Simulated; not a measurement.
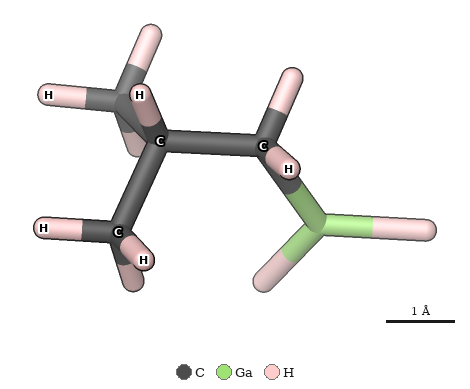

The input geometry (stick view, seen at a tilt). Sticks mark near contacts.

# Single-point calculation of C$_{4}$H$_{11}$Ga

System: C$_{4}$H$_{11}$Ga.
Method: RKS B3LYP5/aug-pcseg-2.

The geometry comes from this level: PBE0-D4/def2-TZVP. Figures and captions count atoms from 1; the log counts them from 0 in places.

### Input
```yaml
crystal:
  periodic: [false, false, false]
  atoms:
    - {symbol: C, position_ang: [0.936925, 0.531199, -1.228167]}
    - {symbol: C, position_ang: [0.490165, -0.600803, -0.314825]}
    - {symbol: C, position_ang: [-0.847571, -1.168115, -0.766386]}
    - {symbol: C, position_ang: [0.441977, -0.154251, 1.144124]}
    - {symbol: Ga, position_ang: [-0.812707, 1.297252, 1.623297]}
    - {symbol: H, position_ang: [1.026615, 0.195151, -2.264460]}
    - {symbol: H, position_ang: [0.213483, 1.353469, -1.211209]}
    - {symbol: H, position_ang: [1.907486, 0.930266, -0.920633]}
    - {symbol: H, position_ang: [1.234364, -1.404985, -0.398668]}
    - {symbol: H, position_ang: [-1.627337, -0.399521, -0.732443]}
    - {symbol: H, position_ang: [-1.163653, -1.996925, -0.126909]}
    - {symbol: H, position_ang: [-0.797318, -1.538444, -1.793582]}
    - {symbol: H, position_ang: [1.433719, 0.177520, 1.478773]}
    - {symbol: H, position_ang: [0.193431, -1.000405, 1.798120]}
    - {symbol: H, position_ang: [-0.870942, 1.766299, 3.126762]}
    - {symbol: H, position_ang: [-1.758636, 2.012293, 0.586218]}
basis:
  gaussian: {orbitals: aug-pcseg-2}
hamiltonian: {xc: {name: B3LYP5}}
output: {forces: true}
```

Hardware: 4 threads of Arm Neoverse V2, 23 GiB of memory available, shared host.

Run as:
```bash
dft run in.yaml --threads 4 --pin off --events-out ev --progress --plain --max-ram 10444MiB
```

### The program's output
```
Functional definition: B3LYP5
  name "B3LYP5"
  cite "Stephens, Devlin, Chabalowski & Frisch, J. Phys. Chem. 98, 11623 (1994) doi:10.1021/j100096a001"
  cite "Becke, Phys. Rev. A 38, 3098 (1988) doi:10.1103/PhysRevA.38.3098"
  cite "Lee, Yang & Parr, Phys. Rev. B 37, 785 (1988) doi:10.1103/PhysRevB.37.785"
  cite "Vosko, Wilk & Nusair, Can. J. Phys. 58, 1200 (1980) doi:10.1139/p80-159"
  parameter a0 = 0.2
  parameter ax = 0.72
  parameter ac = 0.81
  exchange = (1 - a0 - ax)*slater_x + ax*b88_x + a0*exact_x
  correlation = (1 - ac)*vwn5_c + ac*lyp_c
1956 factors; their error is unknown
mean field evaluation 1: about -56683.7481 eV, gradient 9.0e1 eV
mean field evaluation 2: about -56596.2853 eV, gradient 1.7e2 eV
mean field evaluation 4: about -56702.6433 eV, gradient 1.1e1 eV
mean field evaluation 8: about -56702.9241 eV, gradient 1.5e-1 eV
mean field evaluation 16: about -56703.0345 eV, gradient 4.0e-4 eV
mean field -56703.03452899 eV, -2083.7980842430 hartree, gradient 1.6e-5 eV, S^2 0.000000; 0 other end points of the search recorded, 0 dependent functions left out
the calculation of the forces begins
reference -56703.03489614 eV, -2083.7980977358 hartree; 33, 33 occupied and 463, 463 virtual orbitals, 1956 factors
Total energy: -56703.03489614 eV, -2083.7980977358 hartree
Atom 0 at     0.936925     0.531199    -1.228167 Å, force     0.103760     0.207622    -0.195723 eV/Å
Atom 1 at     0.490165    -0.600803    -0.314825 Å, force     0.156029    -0.167462    -0.010206 eV/Å
Atom 2 at    -0.847571    -1.168115    -0.766386 Å, force    -0.253722    -0.129439    -0.102124 eV/Å
Atom 3 at     0.441977    -0.154251     1.144124 Å, force     0.164248    -0.105514     0.237425 eV/Å
Atom 4 at    -0.812707     1.297252     1.623297 Å, force    -0.159241     0.196740     0.111502 eV/Å
Atom 5 at     1.026615     0.195151    -2.264460 Å, force     0.006759     0.027782     0.038086 eV/Å
Atom 6 at     0.213483     1.353469    -1.211209 Å, force     0.063579    -0.036151    -0.025523 eV/Å
Atom 7 at     1.907486     0.930266    -0.920633 Å, force    -0.037316    -0.009754    -0.031274 eV/Å
Atom 8 at     1.234364    -1.404985    -0.398668 Å, force    -0.031904     0.033417     0.001524 eV/Å
Atom 9 at    -1.627337    -0.399521    -0.732443 Å, force     0.027858    -0.071842    -0.016685 eV/Å
Atom 10 at    -1.163653    -1.996925    -0.126909 Å, force     0.000792     0.027420    -0.041056 eV/Å
Atom 11 at    -0.797318    -1.538444    -1.793582 Å, force    -0.015594     0.004614     0.043460 eV/Å
Atom 12 at     1.433719     0.177520     1.478773 Å, force    -0.048209    -0.021022    -0.008228 eV/Å
Atom 13 at     0.193431    -1.000405     1.798120 Å, force     0.018726     0.041779    -0.023700 eV/Å
Atom 14 at    -0.870942     1.766299     3.126762 Å, force    -0.003825     0.001823    -0.008980 eV/Å
Atom 15 at    -1.758636     2.012293     0.586218 Å, force     0.008062    -0.000013     0.031501 eV/Å
Dipole moment:     0.124957    -0.150412    -0.069710 e Å
```

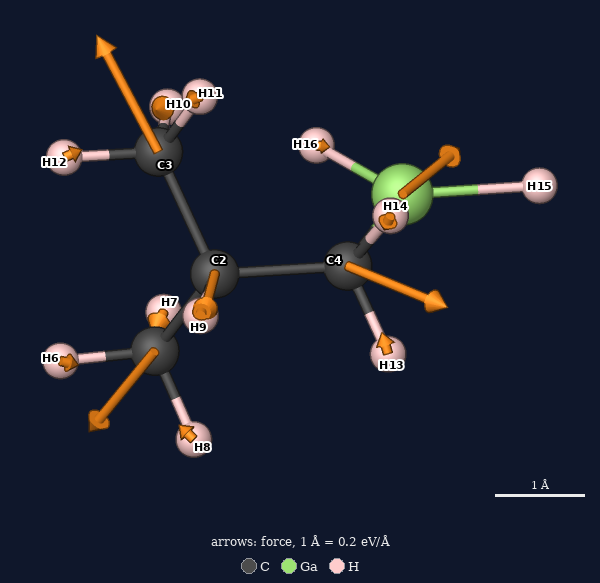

Forces on the atoms as orange arrows (ball-and-stick view, seen at a tilt; atoms are numbered from 1 in the order of the input); the smallest are left out. The largest act on C4 (0.31 eV/Å); C1, C3 (0.30 eV/Å); Ga5 (0.28 eV/Å); C2 (0.23 eV/Å). The geometry is not a stationary point of this energy.

### Summary

- outcome: converged
- total energy: −56703.0349 eV
- SCF solution under orbital rotations: stable
- largest force (length of the vector): 0.307 eV/Å
- dipole moment: 1.00 D
- wall time: 22 s (CPU time 82 s)
- peak memory: 3.1 GiB
